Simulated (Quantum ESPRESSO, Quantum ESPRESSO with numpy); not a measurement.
# BAs: polar coupling, polarons and model mobilities, part 2 of 2

Estimate the carrier mobilities of BAs from masses, dielectric constants, phonons and deformation potentials.

Quantum ESPRESSO 7.5; DFT LDA, scalar-relativistic, plane waves, PseudoDojo norm-conserving pseudopotentials.

So far, mean eps_0 (ions relaxed, fixed cell): step 6 (dynmat.x) 9.92.

## Step 8: Polaron and mobility models (continued)

Isotropic Froehlich model, one effective LO mode; binding, v, w, mass and radius near 0 K, while the mobility takes v and w at 300 K. Polarons, by row:

| carrier | Froehlich alpha | alpha hw (meV) | Feynman binding energy (meV) | v | w | model mass v²/w² (band masses) | radius (Å) | Hellwarth mobility at 300 K (cm²/Vs) |
| --- | --- | --- | --- | --- | --- | --- | --- | --- |
| electron | 0.00678 | 0.574 | 0.577 | 2.95 | 2.95 | 1 | 345 | 33400 |
| hole | 0.00702 | 0.595 | 0.598 | 2.95 | 2.95 | 1 | 327 | 33900 |

300 K, model. The mobility by carriers; values in cm²/Vs:

| carriers (cm^-3) | electron, mobility | hole, mobility |
| --- | --- | --- |
| 1.0e15 | 3620 | 4670 |
| 1.0e16 | 2980 | 3760 |
| 1.0e17 | 1790 | 2140 |
| 1.0e18 | 744 | 835 |
| 1.0e19 | 342 | 353 |
| 1.0e20 | 252 | 196 |

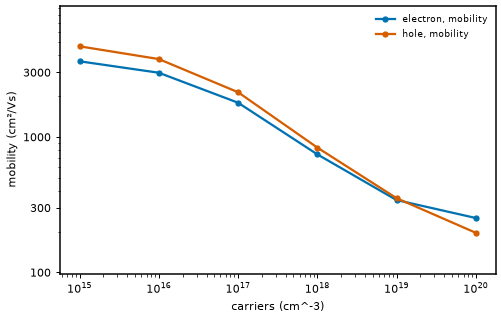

Mobility against carriers.

Models at n = N_ionised = 1e16 cm^-3; no intervalley or optical deformation scattering. Table of electron mobility by temperature; values in cm²/Vs:

| temperature (K) | Hellwarth polaron | acoustic | polar optical | impurity | total |
| --- | --- | --- | --- | --- | --- |
| 100 | 9.1e6 | 21300 | 7.3e7 | 12800 | 6060 |
| 150 | 5.0e5 | 11600 | 2.8e6 | 20300 | 5420 |
| 200 | 1.2e5 | 7540 | 5.4e5 | 28600 | 4470 |
| 300 | 33400 | 4100 | 93600 | 46800 | 2980 |
| 400 | 17800 | 2670 | 36200 | 66900 | 2090 |
| 500 | 12300 | 1910 | 19900 | 88500 | 1560 |
| 700 | 7980 | 1150 | 10100 | 1.4e5 | 977 |

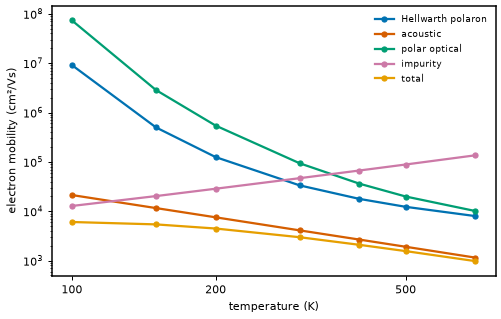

Electron mobility against temperature.

Models at n = N_ionised = 1e16 cm^-3; no intervalley or optical deformation scattering. Table of hole mobility by temperature; values in cm²/Vs:

| temperature (K) | Hellwarth polaron | acoustic | polar optical | impurity | total |
| --- | --- | --- | --- | --- | --- |
| 100 | 9.2e6 | 28300 | 7.4e7 | 13700 | 7110 |
| 150 | 5.1e5 | 15400 | 2.9e6 | 21900 | 6580 |
| 200 | 1.3e5 | 10000 | 5.5e5 | 30800 | 5540 |
| 300 | 33900 | 5450 | 95000 | 50500 | 3760 |
| 400 | 18100 | 3540 | 36700 | 72200 | 2650 |
| 500 | 12500 | 2530 | 20200 | 95600 | 1980 |
| 700 | 8100 | 1530 | 10200 | 1.5e5 | 1250 |

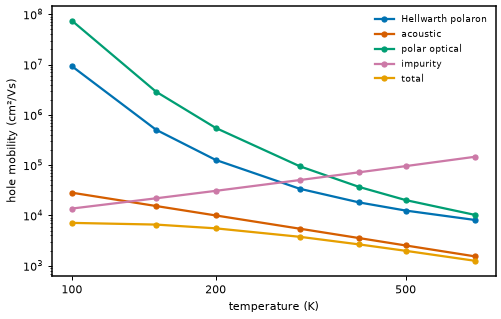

Hole mobility, plotted against temperature.

Formulas: α = (e²/4πε₀ħ)(1/ε∞ − 1/ε₀)√(m/2ħω) with the density-of-states mass of one valley; Feynman's variational v and w at temperature (Ōsaka), with Hellwarth's mobility on the conductivity mass; acoustic rate ∝ D² kT g(E)/C; Brooks–Herring impurities; elastic rates added at each energy, and the polar term solved with its in-scattering on Rode's ladder of energies E ± ħω; hydrogenic level 13.6 eV · m/ε₀² on the conductivity mass. The relaxation-time rows were computed again from the same inputs, since a first pass had left out the in-scattering and read low.

The models took:

| Item | Value |
| --- | --- |
| masses from | DFT LDA, scalar-relativistic, plane waves, PseudoDojo norm-conserving pseudopotentials  |
| coupling from | DFT LDA, scalar-relativistic, plane waves, PseudoDojo norm-conserving pseudopotentials  |
| ε∞ | 9.836  |
| ε static | 9.922  |
| LO energy | 84.76 meV, effective (Hellwarth-Biaggio B) |
| longitudinal modulus | 303.9 GPa |
| potential reference | deepest semicore band  |
| electron DOS mass | 0.372 m_e, one valley and band |
| electron conductivity mass | 0.293 m_e |
| electron valleys or bands | 6  |
| electron deformation potential | 8.25 eV (0.5 at least) |
| hole DOS mass | 0.4 m_e, one valley and band |
| hole conductivity mass | 0.279 m_e |
| hole valleys or bands | 3  |
| hole deformation potential | 6.95 eV (0.5 at least) |

## Step 9: Results

```json
{"electron polaron": "α = 0.00678, binding 0.577 meV, Hellwarth mobility (polar modes) 33400 cm²/Vs at 300 K", "hole polaron": "α = 0.00702, binding 0.598 meV, Hellwarth mobility (polar modes) 33900 cm²/Vs at 300 K", "electron mobility, model, 300 K, 1e17 cm⁻³": "1790 cm²/Vs", "hole mobility, model, 300 K, 1e17 cm⁻³": "2140 cm²/Vs", "electron hydrogenic level": "40.6 meV, effective-mass donor or acceptor, conductivity mass and static constant", "electron bohr radius": "17.9 Å", "hole hydrogenic level": "38.6 meV, effective-mass donor or acceptor, conductivity mass and static constant", "hole bohr radius": "18.8 Å", "Fröhlich estimate of the gap shift": "-1.2 meV, zero-point, weak-coupling estimate", "Wannier exciton binding": "20.1, 19.8 meV, with eps_inf and with eps_static"}
```

What this shows: The relaxation-time mobilities include in-scattering, computed again from the inputs after a first pass without it. Both carriers couple weakly to the polar modes (α under 1), and a band picture holds. Two models stand side by side: the polaron model dresses the carrier and counts polar modes alone, while the relaxation-time model keeps the bare mass and adds acoustic and impurity scattering, so their mobilities need not agree. Hellwarth's formula also reads low where kT is well under the phonon energy, by about 3kT/2ħω. For electrons at 300 K and 1e16 cm⁻³ the acoustic scattering limits the model's mobility. For holes at 300 K and 1e16 cm⁻³ the acoustic scattering limits the model's mobility. These are closed-form models on parabolic, isotropic bands, good for trends. They leave out intervalley, optical deformation and piezoelectric scattering, so where polar coupling is weak the mobilities can be several times too high, for holes up to ten times. Semilocal functionals usually give gaps that are too small, and light masses that are too light along with them. Spin–orbit coupling is left out, which can shift and split bands of the heavier elements.

Computed beside measured:

```
                  quantity  measured  LDA PseudoDojo norm-conserving, Quantum ESPRESSO
band gap (direct gap) (eV)      4.12                                   3.26 (-0.86 eV)
```

Measured values from arxiv:1911.04914 (2019).

**Verdict.** The band gap is off by -0.86 eV: a clear miss. Local and semilocal functionals usually give gaps below the measured ones. An optical gap can lie under the band gap by the exciton's binding. Zero-point and thermal motion shift the measured gap.

Wall times in the study that this comes from, which may hold more runs than are used here (LDA, BAs, 2 atoms, cutoff 80 Ry), on shared hosts:

| program | run | k-mesh | hardware | runs | wall time |
| --- | --- | --- | --- | --- | --- |
| Quantum ESPRESSO's pw.x | SCF | 10×10×10 | 8 MPI ranks of Arm Neoverse V1 | 1 | 4.4 s |
| Quantum ESPRESSO's pw.x | bands at fixed density | – | 8 MPI ranks of Arm Neoverse V1 | 1 | 7.4 s |
| Quantum ESPRESSO's ph.x | phonons by linear response | 10×10×10 | 8 MPI ranks of Arm Neoverse V1 | 1 | 70 s |
| Quantum ESPRESSO's dynmat.x | zone-centre modes, IR and Raman | 10×10×10 | 1 thread of Arm Neoverse V1 | 2 | 0.45 s each |

Each time is that of one step. Some steps read the files of earlier runs, which need not all be listed here.

[Launcher and loader lines and one remark on files are left out of these logs.]

[Logs are printed without paths, hosts, clocks, repeated set-up lines and the standing remarks that a program may print on its own settings, such as how far it seeks lower states.]

[Hosts, paths, dates, database ids (printed as entryN), source tags and the programs' standing remarks are cut or masked in the printed files.]
